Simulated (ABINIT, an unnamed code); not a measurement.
# KF (Carobbiite): the LO frequency by hand

Wanted: the LO mode of KF (Carobbiite) from the TO mode and the field response.

Calculated with ABINIT 10.8.3; DFT LDA, scalar-relativistic, plane waves, PseudoDojo norm-conserving pseudopotentials.

**1. The relaxed structure**

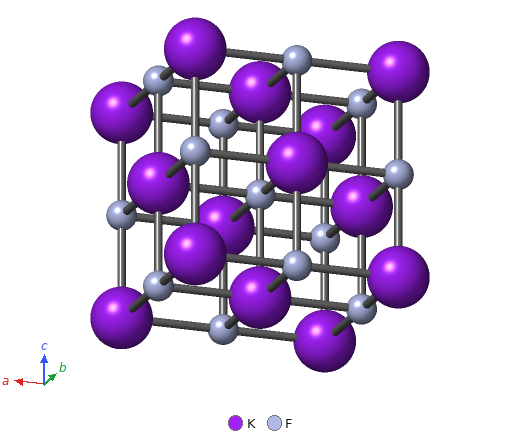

Start, viewed from a free direction; potassium purple, fluorine light blue. This picture shows the conventional cell, with its axes. Some periodic images of atoms are drawn too.

Coordinates:

```cif
data_structure
_symmetry_space_group_name_H-M 'Fm-3m'
_symmetry_Int_Tables_number 225
_cell_length_a 5.1583
_cell_length_b 5.1583
_cell_length_c 5.1583
_cell_angle_alpha 90.000
_cell_angle_beta 90.000
_cell_angle_gamma 90.000
_cell_volume 137.25
loop_
_atom_site_label
_atom_site_type_symbol
_atom_site_symmetry_multiplicity
_atom_site_Wyckoff_symbol
_atom_site_fract_x
_atom_site_fract_y
_atom_site_fract_z
_atom_site_occupancy
K1 K 4 a 0.00000 0.00000 0.00000 1
F1 F 4 b 0.00000 0.50000 0.00000 1
```

This is the cell after its relaxation at this level of theory, not the database cell from which that began.

**2. What the response run gave**

A linear-response run on the relaxed cell, with the response to an electric field; only its zone-centre results are used. Cutoff 42 Ha, k mesh 8×8×8.

Numbers of over 12 decimals in the logs are rounded to 6 here.

Output:

```text
[banners, grids, parts of the stress and lines that vanish by symmetry left out]
- input  file    -> dfpt_gamma.abi
- output file    -> dfpt_gamma.abo
- root for input  files -> dfpt_gammai
[...]
DATASET    1 : space group Fm -3 m (#225); Bravais cF (face-center cubic)
[...]
nfft =       91125          nkpt =         260
[...]
DATASET    2 : space group Fm -3 m (#225); Bravais cF (face-center cubic)
[...]
nfft =       91125          nkpt =         260
[...]
== DATASET  1 ==================================================================
[...]
cutoff_energies: {ecut:  42.0, pawecutdg:  -1.0, }
[...]
-  9.00000   7.00000  201202                  znucl, zion, pspdat
[...]
Perturbation : derivative vs k along direction   1
[...]
-ETOT  1  -19.183121042678     -1.918E+01 2.693E+00 0.000E+00
 ETOT  2  -19.256242430148     -7.312E-02 9.261E-02 0.000E+00
 ETOT  3  -19.256875820450     -6.334E-04 1.440E-04 0.000E+00
 ETOT  4  -19.256884096174     -8.276E-06 2.357E-05 0.000E+00
 ETOT  5  -19.256884232634     -1.365E-07 9.278E-08 0.000E+00
[...]
At SCF step   14   max residual=  9.97E-21 < tolwfr=  1.00E-20 =>converged.
[...]
Perturbation : derivative vs k along direction   2
[...]
-ETOT  1  -19.183197139582     -1.918E+01 2.693E+00 0.000E+00
[...]
At SCF step   14   max residual=  9.97E-21 < tolwfr=  1.00E-20 =>converged.
[...]
Perturbation : derivative vs k along direction   3
[...]
-ETOT  1  -19.183121041213     -1.918E+01 2.693E+00 0.000E+00
[...]
At SCF step   14   max residual=  9.97E-21 < tolwfr=  1.00E-20 =>converged.
[...]
1        1       0.7305690950   -0.0000000000
     1        2      -0.3652845475    0.0000000000
     1        3      -0.3652845475   -0.0000000000
     2        1      -0.3652845475    0.0000000000
     2        2       0.7305690950   -0.0000000000
     2        3       0.3652845475   -0.0000000000
     3        1      -0.3652845475   -0.0000000000
     3        2       0.3652845475   -0.0000000000
     3        3       0.7305690951    0.0000000000
[...]
== DATASET  2 ==================================================================
[...]
cutoff_energies: {ecut:  42.0, pawecutdg:  -1.0, }
[...]
Perturbation : displacement of atom   1   along direction   1
[...]
-ETOT  1   3.080641     -1.523E+03 4.608E+00 3.690E+02
[...]
At SCF step   11       vres2   =  6.95E-12 < tolvrs=  1.00E-10 =>converged.
[...]
At SCF step   10       vres2   =  3.05E-11 < tolvrs=  1.00E-10 =>converged.
[...]
-ETOT  1  0.665934     -2.871E+01 1.099E+01 1.751E+03
[...]
ETOT  9  0.106820     -2.441E-12 4.028E-14 1.361E-10
 ETOT 10  0.106820     -1.847E-13 1.401E-16 3.081E-11
 At SCF step   10       vres2   =  3.08E-11 < tolvrs=  1.00E-10 =>converged.
[...]
Dielectric tensor, in cartesian coordinates,
[...]
1    4   1    4         2.0953249692        -0.0000000000
   1    4   2    4         0.0000000000        -0.0000000000
   1    4   3    4         0.0000000000        -0.0000000000
   2    4   1    4         0.0000000000        -0.0000000000
   2    4   2    4         2.0953249692        -0.0000000000
   2    4   3    4         0.0000000000        -0.0000000000
   3    4   1    4         0.0000000000        -0.0000000000
   3    4   2    4         0.0000000000        -0.0000000000
   3    4   3    4         2.0953249692        -0.0000000000
  Effective charges, in cartesian coordinates,
[...]
1    1   1    4         1.1508364545         0.0000000000
   2    1   1    4         0.0000000000         0.0000000000
   3    1   1    4        -0.0000000000         0.0000000000
   1    2   1    4        -1.1508467536         0.0000000000
   2    2   1    4        -0.0000000000         0.0000000000
[...]
Effective charges, in cartesian coordinates,
[...]
Rigid-atom elastic tensor , in cartesian coordinates,
[...]
Rigid-atom proper piezoelectric tensor, in cartesian coordinates,
[...]
2    4   2    6         0.0000000000         0.0000000000
   2    4   3    6         0.0000000000         0.0000000000
   3    4   1    5         0.0000000000         0.0000000000
   3    4   2    5         0.0000000000         0.0000000000
   3    4   3    5         0.0000000000         0.0000000000
   3    4   1    6         0.0000000000         0.0000000000
   3    4   2    6         0.0000000000         0.0000000000
   3    4   3    6         0.0000000000         0.0000000000
  Phonon wavevector (reduced coordinates) :  0.00000  0.00000  0.00000
 Phonon energies in Hartree :
[...]
Phonon frequencies in cm-1    :
-  6.308685E-01  6.308686E-01  6.308688E-01  2.109690E+02  2.109690E+02
-  2.109690E+02
  Phonon at Gamma, with non-analyticity in the
[...]
Phonon energies in Hartree :
[...]
Phonon frequencies in cm-1    :
-  6.308685E-01  6.308686E-01  6.308689E-01  2.109690E+02  2.109690E+02
-  3.397124E+02
  Phonon at Gamma, with non-analyticity in the
[...]
Phonon energies in Hartree :
[...]
Phonon frequencies in cm-1    :
-  6.308685E-01  6.308687E-01  6.308688E-01  2.109690E+02  2.109690E+02
-  3.397124E+02
  Phonon at Gamma, with non-analyticity in the
[...]
Phonon energies in Hartree :
[...]
Phonon frequencies in cm-1    :
-  6.308686E-01  6.308686E-01  6.308688E-01  2.109690E+02  2.109690E+02
-  3.397124E+02
[...]
fcart2     0.0000000000E+00  0.0000000000E+00  0.0000000000E+00
           strten2     0.0000000000E+00  0.0000000000E+00  0.0000000000E+00
================================================================================
```

| quantity | value |
| --- | --- |
| cell volume Ω (Å³) | 34.313 |
| mass of K (u) | 39.098 |
| mass of F (u) | 18.998 |
| Born charge of K, raw (e) | 1.151 |
| Born charge of F, raw (e) | -1.151 |
| ε∞ | 2.095 |
| ω(TO) after the sum rule (cm⁻¹) | 211.0 |

**3. The calculation**

The charges must sum to zero over the cell; taking off their mean, 0.000 e, leaves Z* = 1.151 e on K. In the polar mode K moves against F, so the reduced mass is μ = 39.10 × 19.00 / 58.10 = 12.786 u.

A longitudinal wave builds up a field that adds to the restoring force: ω(LO)² = ω(TO)² + 4π Z*² / (μ Ω ε∞), in Hartree atomic units. With μ = 23307 electron masses and Ω = 231.55 bohr³ the second term is 1.4717e-06 Ha², or 70892 cm⁻² (1 Ha = 219474.6 cm⁻¹).

So ω(LO) = √(44508 + 70892) = 339.7 cm⁻¹, and by the Lyddane-Sachs-Teller relation ε₀ = ε∞ (ω(LO)/ω(TO))² = 5.43.

**4. Check against the program**

The analysis program adds the same non-analytic term to the full matrix.

Output:

```text
[banners, grids, parts of the stress and lines that vanish by symmetry left out]
-outvars_anaddb: echo values of input variables ----------------------

 Flags :
[...]
Dielectric Tensor and Effective Charges
[...]
Effective charge tensors after
[...]
Phonon wavevector (reduced coordinates) :  0.00000  0.00000  0.00000
 Phonon energies in Hartree :
[...]
Phonon energies in meV     :
-  0.000000E+00  0.000000E+00  0.000000E+00  2.615669E+01  2.615669E+01
-  2.615669E+01
 Phonon frequencies in cm-1    :
-  0.000000E+00  0.000000E+00  0.000000E+00  2.109680E+02  2.109680E+02
-  2.109680E+02
 Phonon frequencies in Thz     :
-  0.000000E+00  0.000000E+00  0.000000E+00  6.324660E+00  6.324660E+00
-  6.324660E+00
 Phonon energies in Kelvin  :
-  0.000000E+00  0.000000E+00  0.000000E+00  3.035358E+02  3.035358E+02
-  3.035358E+02
[...]
-  1  0.00000000E+00  0.00000000E+00 -3.07287074E-03
-     0.00000000E+00  0.00000000E+00  0.00000000E+00
-  2  0.00000000E+00  0.00000000E+00 -3.07286886E-03
-     0.00000000E+00  0.00000000E+00  0.00000000E+00
[...]
-  1  0.00000000E+00 -3.07287074E-03  0.00000000E+00
-     0.00000000E+00  0.00000000E+00  0.00000000E+00
-  2  0.00000000E+00 -3.07286886E-03  0.00000000E+00
-     0.00000000E+00  0.00000000E+00  0.00000000E+00
[...]
-  1  3.07287074E-03  0.00000000E+00  0.00000000E+00
-     0.00000000E+00  0.00000000E+00  0.00000000E+00
-  2  3.07286886E-03  0.00000000E+00  0.00000000E+00
-     0.00000000E+00  0.00000000E+00  0.00000000E+00
[...]
-  1  0.00000000E+00  2.15232009E-07 -2.14202057E-03
-     0.00000000E+00  0.00000000E+00  0.00000000E+00
-  2  0.00000000E+00 -4.42943059E-07  4.40823438E-03
-     0.00000000E+00  0.00000000E+00  0.00000000E+00
[...]
-  1  0.00000000E+00  2.14202057E-03  2.15232126E-07
-     0.00000000E+00  0.00000000E+00  0.00000000E+00
-  2 -1.90191789E-07 -4.40823437E-03 -4.42943299E-07
-     0.00000000E+00  0.00000000E+00  0.00000000E+00
[...]
-  1  2.14202058E-03  0.00000000E+00  0.00000000E+00
-     0.00000000E+00  0.00000000E+00  0.00000000E+00
-  2 -4.40823439E-03  1.90192348E-07  0.00000000E+00
-     0.00000000E+00  0.00000000E+00  0.00000000E+00
[...]
-     1          0.000000     0.000000    -0.000000     0.000000
-     2          0.000000    -0.000000    -0.000000     0.000000
-     3          0.000000     0.000000    -0.000000     0.000000
-     4          0.000002     0.000155    -1.538084     1.538084
-     5          0.000066     1.538084     0.000155     1.538084
-     6          1.538084    -0.000066     0.000002     1.538084
[...]
-   1     Real    0.0000E+00  0.0000E+00  0.0000E+00  0.0000E+00  0.0000E+00  0.0000E+00  0.0000E+00
[...]
-  1.018429E+01
 Phonon energies in Kelvin  :
-  0.000000E+00  0.000000E+00  0.000000E+00  3.035358E+02  3.035358E+02
-  4.887690E+02
[...]
-  1  0.00000000E+00  0.00000000E+00 -3.07287074E-03
-     0.00000000E+00  0.00000000E+00  0.00000000E+00
-  2  0.00000000E+00  0.00000000E+00 -3.07286886E-03
-     0.00000000E+00  0.00000000E+00  0.00000000E+00
[...]
Phonon at Gamma, with non-analyticity in the
[...]
Phonon energies in Hartree :
[...]
Phonon energies in meV     :
-  0.000000E+00  0.000000E+00  0.000000E+00  2.615669E+01  2.615669E+01
-  4.211885E+01
 Phonon frequencies in cm-1    :
-  0.000000E+00  0.000000E+00  0.000000E+00  2.109680E+02  2.109680E+02
-  3.397114E+02
 Phonon frequencies in Thz     :
-  0.000000E+00  0.000000E+00  0.000000E+00  6.324660E+00  6.324660E+00
-  1.018429E+01
 Phonon energies in Kelvin  :
-  0.000000E+00  0.000000E+00  0.000000E+00  3.035358E+02  3.035358E+02
-  4.887690E+02
[...]
Phonon at Gamma, with non-analyticity in the
[...]
Phonon energies in Hartree :
[...]
Phonon energies in meV     :
-  0.000000E+00  0.000000E+00  0.000000E+00  2.615669E+01  2.615669E+01
-  4.211885E+01
 Phonon frequencies in cm-1    :
-  0.000000E+00  0.000000E+00  0.000000E+00  2.109680E+02  2.109680E+02
-  3.397114E+02
 Phonon frequencies in Thz     :
-  0.000000E+00  0.000000E+00  0.000000E+00  6.324660E+00  6.324660E+00
-  1.018429E+01
 Phonon energies in Kelvin  :
-  0.000000E+00  0.000000E+00  0.000000E+00  3.035358E+02  3.035358E+02
-  4.887690E+02
[...]
-  1  8.84048569E-06 -3.07274418E-03 -2.64353082E-05
-     0.00000000E+00  0.00000000E+00  0.00000000E+00
-  2  8.84009242E-06 -3.07274269E-03 -2.64356798E-05
-     0.00000000E+00  0.00000000E+00  0.00000000E+00
[...]
-  1  3.07285106E-03  8.78414439E-06  6.55501857E-06
-     0.00000000E+00  0.00000000E+00  0.00000000E+00
-  2  3.07284957E-03  8.78452658E-06  6.55540213E-06
-     0.00000000E+00  0.00000000E+00  0.00000000E+00
[...]
-  1  2.77341727E-04  1.35680139E-03 -1.63414311E-03
-     0.00000000E+00  0.00000000E+00  0.00000000E+00
-  2 -5.70763583E-04 -2.79226942E-03  3.36303300E-03
-     0.00000000E+00  0.00000000E+00  0.00000000E+00
[...]
-  1  1.72682261E-03 -1.10359629E-03 -6.23226325E-04
-     0.00000000E+00  0.00000000E+00  0.00000000E+00
-  2 -3.55376551E-03  2.27117852E-03  1.28258699E-03
-     0.00000000E+00  0.00000000E+00  0.00000000E+00
[...]
Direction                     Dielectric constant
[...]
Elastic Tensor (clamped ion) (unit:10^2GP):
[...]
Elastic Tensor (relaxed ion) (unit:10^2GP):
[...]
-0.0000000   0.0000000  -0.0000000   0.0000000   7.3678390  -0.0000000
   0.0000000   0.0000000   0.0000000  -0.0000000  -0.0000000   7.3678389
-
```

| quantity | by hand | program |
| --- | --- | --- |
| ω(LO) (cm⁻¹) | 339.7 | 339.7 |
| ε₀ | 5.43 | 5.43 |

**5. Outcome**

| Quantity | Value |
| --- | --- |
| TO mode | 211.0 cm⁻¹ |
| LO mode | 339.7 cm⁻¹ |
| static dielectric constant | 5.433 |

**Reading.** The LO mode of KF (Carobbiite) lies at 340 cm⁻¹, 129 cm⁻¹ above the TO mode; the formula meets the program within 0.1 cm⁻¹, as it must for a cubic crystal with one polar mode. ω(LO)² − ω(TO)² goes with Z*²/ε∞: an error of 5 % in ε∞ would move the LO mode by 5.0 cm⁻¹, and semilocal functionals tend to overestimate ε∞. These are harmonic values at zero temperature, at the volume of this functional, for the structure held cubic; stability elsewhere in the zone is no part of this calculation.

Wall times in the study that this comes from, which may hold more runs than are used here (ABINIT, LDA, KF, 2 atoms, k-mesh 8×8×8, cutoff 42 Ha), on shared hosts:

| run | hardware | wall time |
| --- | --- | --- |
| single point | 2 MPI ranks of Arm Neoverse V2 | 19 s |
| zone-centre linear response | 2 MPI ranks of Arm Neoverse V2 | 13 min |
| zone-centre analysis | 1 thread of Arm Neoverse V2 | 0.52 s |

Each time is that of one step. Some steps read the files of earlier runs, which need not all be listed here.

[Host names and launcher messages were left out of these logs when they were recorded.]

[Logs are printed without paths, hosts, clocks, repeated set-up lines and the standing remarks that a program may print on its own settings, such as how far it seeks lower states.]

[Hosts, paths, dates, database ids (printed as entryN), source tags and the programs' standing remarks are cut or masked in the printed files.]
